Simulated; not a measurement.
Single-point calculation, with input and output: K2S

The run: single-point calculation of K2S (Fm-3m, 3 atoms in the cell). Method and program: DFT, PBE, plane waves, PAW, no spin polarisation.

The structure derives from an entry of the Crystallography Open Database. Figures and captions count atoms from 1; the log counts them from 0 in places.

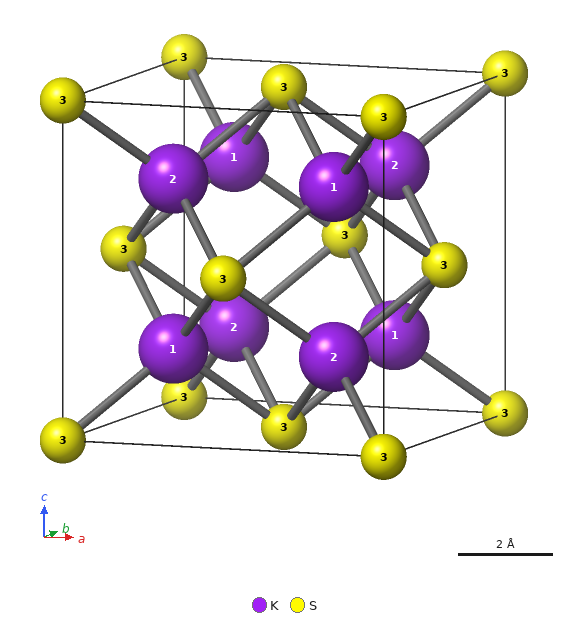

**Figure 1.** The structure (ball-and-stick view of the cell 4 times as large as that of the calculation, set on its symmetry axes, seen slightly off an axis; atoms are numbered from 1 in the order of the input).

## Input file
```yaml
crystal:
  lattice:
    - [0.0, 3.666638145, 3.666638145]
    - [3.666638145, 0.0, 3.666638145]
    - [3.666638145, 3.666638145, 0.0]
  atoms:
    - { symbol: K, position: [0.25, 0.25, 0.25] }
    - { symbol: K, position: [0.75, 0.75, 0.75] }
    - { symbol: S, position: [0.0, 0.0, 0.0] }
kpoints:
  mp_grid: { grid: [6, 6, 6] }
hamiltonian:
  xc: pbe
scf:
  occupations: { method: gaussian, width: 0.02 }
output:
  forces: true
  eigenvalues: true
  stress: true
accuracy: high
```

Run on 1 thread of an x86-64 CPU, shared host.

Launch command:
```bash
dft run input.yaml --threads 1 --pin off --max-ram 1331MiB --backend cpu --events-out ev --progress --plain --runs-dir out
```

## Output
```
Engine: dft, x86_64-unknown-linux-gnu
Pseudopotentials: kind: paw
Pseudopotential: K, paw, valence charge 9, recommended cutoff 420 eV (normal), K.paw
Pseudopotential: S, paw, valence charge 6, recommended cutoff 420 eV (normal), S.paw
Functional definition: PBE
  parameter kappa = 0.804
  parameter beta = 0.06672455060314922
  exchange = pbe_x(kappa = kappa, mu = beta*pi^2/3)
  correlation = pbe_c(beta = beta)
Crystal: 3 atoms, lattice volume = 98.590 Å³
Basis set: ecut = 420 eV, 1917 PW (Γ), exchange–correlation on 90×90×90 points (8 copies of the dense FFT grid, shifted against one another)
Bands: 16, of which v1, the nominal top of the filled ones, is band 12 counted from 1 (11 counted from 0)
Symmetry: 48 space group operations
Space group: Fm-3m (ITA 225), of the structure as read, at distance tolerance 4.6e-5 Å
k-points: 16 of 216
Non-local potential: K, projectors of the file, l = 0: 3, l = 1: 2, l = 2: 2
Non-local potential: S, projectors of the file, l = 0: 2, l = 1: 2, l = 2: 2
PAW form: soft (Blöchl's): semilocal exchange-correlation on the pseudo side does not see the compensation charge
PAW one-centre angular grid: K, 110 points (default); XC on 64 Gauss nodes
PAW one-centre angular grid: S, 110 points (default); XC on 64 Gauss nodes
Initial density: superposition of atomic densities (neutral atoms: chi_scale 0, normalization atom), corrected by the library's trained network
Initial wavefunctions: pseudopotential atomic-orbital guess
Functional: x = pbe(κ = 0.804, μ = 0.2195149727645171), c = pbe(β = 0.06672455060314922)
SCF iter   1: F=—  HF=-3980.843597 eV  |F-HF|=—  |Δ(HF+E_count)|=         —  Δρ=6.59e-4  dr2=9.03e-4  ethr=1.77e-3  ⟨swp⟩=6.2  Hψ=1482  notcnv=0
preconditioner: auto → none  [insulator: Δε(μ)=2.474 eV  Ē_g=14.078 eV  σ=0.020 eV  W_gap=1.00  n_scr=14 (ndim 8)  ℏωp=16.7 eV  f_vac=0.131  D(μ)=0.00/eV (n_scr^D=0)  ε∞_Penn≈2.4]
SCF iter   2: F=—  HF=-3980.842490 eV  |F-HF|=—  |Δ(HF+E_count)|=   1.11e-3  Δρ=4.93e-4  dr2=4.09e-4  ethr=3.76e-6  ⟨swp⟩=2.0  Hψ=632  notcnv=0
SCF iter   3: F=—  HF=-3980.842393 eV  |F-HF|=—  |Δ(HF+E_count)|=   9.68e-5  Δρ=1.52e-4  dr2=2.11e-5  ethr=1.70e-6  ⟨swp⟩=2.0  Hψ=315  notcnv=0
SCF iter   4: F=—  HF=-3980.842414 eV  |F-HF|=—  |Δ(HF+E_count)|=   2.08e-5  Δρ=1.10e-4  dr2=1.59e-5  ethr=8.78e-8  ⟨swp⟩=3.0  Hψ=466  notcnv=0
SCF iter   5: F=—  HF=-3980.842410 eV  |F-HF|=—  |Δ(HF+E_count)|=   3.67e-6  Δρ=5.02e-5  dr2=3.11e-6  ethr=6.63e-8  ⟨swp⟩=2.0  Hψ=294  notcnv=0
iter 6 met the thresholds in force, and the SCF goes on for the forces or the stress (scf.convergence.dr2_threshold)
SCF iter   6: F=-3980.842409 eV  HF=-3980.842409 eV  |F-HF|=3.09e-8  |Δ(HF+E_count)|=   8.58e-7  Δρ=5.83e-6  dr2=3.99e-8  ethr=4.17e-10  ⟨swp⟩=3.0  Hψ=1022  notcnv=0
SCF iter   7: F=—  HF=-3980.842409 eV  |F-HF|=—  |Δ(HF+E_count)|=   8.84e-9  Δρ=2.72e-6  dr2=9.11e-9  ethr=1.66e-10  ⟨swp⟩=2.3  Hψ=319  notcnv=0
SCF iter   8: F=—  HF=-3980.842409 eV  |F-HF|=—  |Δ(HF+E_count)|=   2.41e-9  Δρ=3.61e-7  dr2=1.56e-10  ethr=3.80e-11  ⟨swp⟩=2.0  Hψ=315  notcnv=0
SCF iter   9: F=-3980.842409 eV  HF=-3980.842409 eV  |F-HF|=9.09e-13  |Δ(HF+E_count)|=  2.73e-11  Δρ=2.67e-8  dr2=1.05e-12  ethr=1.00e-12  ⟨swp⟩=6.0  Hψ=1090  notcnv=0
SCF 1 converged in 9 iterations: F = -3980.842409 eV  dr2 = 1.05e-12
  greatest PAW one-centre occupation: 0.988 electrons in one spin orbital (limit 2), on the K atom at site 1 (counted from 0), in its partial waves of l = 0
```

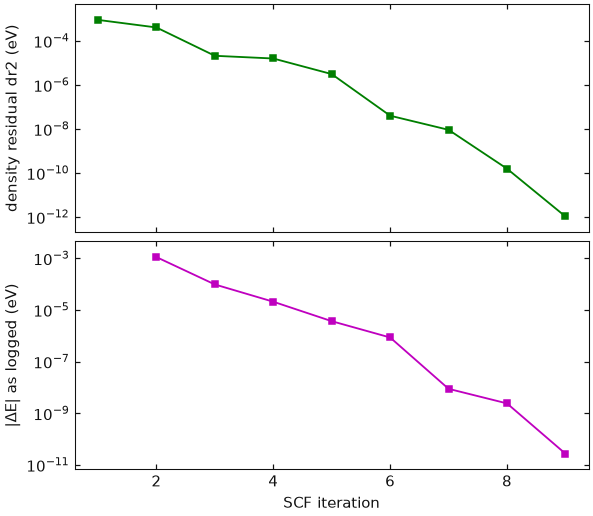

**Figure 2.** Convergence of the self-consistent field: density residual dr2 and size of the energy change against the SCF iteration. The residual falls at every step.

```
SCF converged after 9 iterations
Free energy (F): -3980.842409 eV
Harris-Foulkes:  -3980.842409 eV  (|F-HF|=9.09e-13)
Internal energy: -3980.842409 eV  (E = F + TS)
E sigma→0 (E₀):  -3980.842409 eV
Fermi energy:    4.030970 eV
--- Per-component energies (eV) ---
  E_band       = -221.697486
  E_kinetic    = 616.662824
  E_local      = -1357.100179  (includes V_loc(G=0)·N_el)
  E_nonlocal   = 53.803847
  E_hartree    = 473.444512
  E_xc         = -368.926752
  E_vxc        = -419.150093  (∫ρ·V_xc dr)
  E_paw        = -2164.054546  (= ΣΔE_a)
  E_vpaw       = -62.802887  (= ΣTr[D̂ρ^β])
  E_aug_tail   = -0.000004  (compensation charges beyond the density's cutoff)
  E_ewald      = -1234.672111
  E_smearing   = -0.000000  (= −TS)
  E_closure    = 0.000000  (closes the sum)
  Σ components = -3980.842409   (vs F -3980.842409, Δ=0.00e0)
--- Forces (eV/Å), atoms counted from 1 ---
  atom   1  K     -0.00000000    -0.00000000     0.00000000
  atom   2  K     -0.00000000    -0.00000000     0.00000000
  atom   3  S     -0.00000000     0.00000000    -0.00000000
  max |Σ_I F_I| component: 2.31e-17 eV/Å
--- Stress (GPa, compression-positive) ---
        1.077269       0.000000      -0.000000
        0.000000       1.077269       0.000000
        0.000000      -0.000000       1.077269
  P = ⅓ Tr σ = 1.0773 GPa (10.773 kbar)
--- Band table (eV; the first three rows and the last of 16) ---
  k-point 0: bands = ["-26.3613", "-26.2689", "-9.9650", "-9.9650", "-9.9650", "-9.7078", "-9.7078", "-9.7078", "-6.8354", "2.5780", "2.5780", "2.5780", "5.2588", "8.2708", "8.2708", "10.3645"]
  k-point 1: bands = ["-26.3548", "-26.2748", "-9.9592", "-9.9502", "-9.9502", "-9.7561", "-9.7273", "-9.7273", "-6.7755", "2.4066", "2.6137", "2.6137", "5.8140", "8.3195", "8.3195", "9.7936"]
  k-point 2: bands = ["-26.3373", "-26.2912", "-9.9550", "-9.9079", "-9.9079", "-9.8390", "-9.7789", "-9.7789", "-6.6641", "2.2181", "2.6858", "2.6858", "6.8389", "8.5020", "8.5020", "8.8409"]
  k-point 15: bands = ["-26.3211", "-26.3058", "-10.1751", "-10.0545", "-9.9449", "-9.7619", "-9.6588", "-9.6415", "-6.5614", "2.2167", "2.6024", "2.7918", "6.4754", "8.3709", "8.9778", "9.7862"]
```

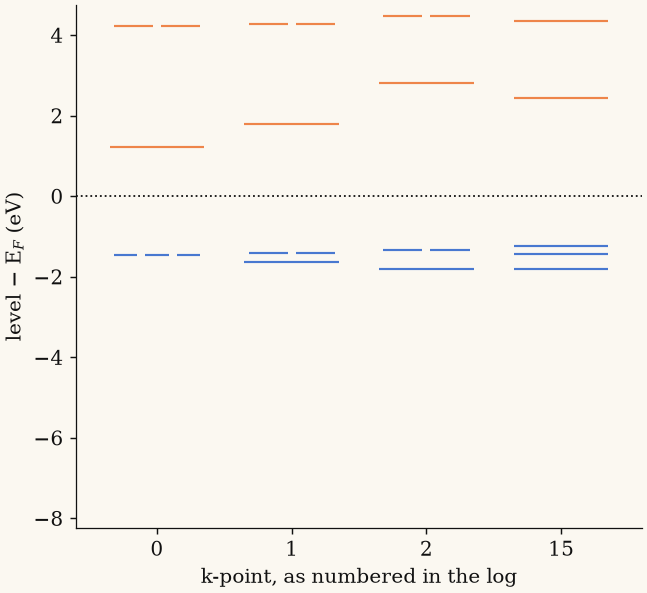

**Figure 3.** Kohn–Sham levels near the Fermi level (dotted) at the few k-points that the log prints; levels within 0.02 eV of each other stand side by side. Among these points the highest filled and lowest empty levels are 2.47 eV apart, which is the gap on the mesh.

## Summary

- outcome: converged
- space group (tolerance 0.01 Å): Fm-3m (225)
- electrons treated: 24
- free energy: −3980.8424 eV
- Fermi energy: 4.031 eV
- gap on the k-point mesh: 2.46 eV
- pressure: 1.08 GPa
- largest force (length of the vector): under 0.001 eV/Å
- wall time: 7.2 s (CPU time 4.5 s; the host was busy)
- peak memory: 0.38 GiB

Settings chosen away from the usual ones: accuracy set to high; basis.ecutwfc removed.
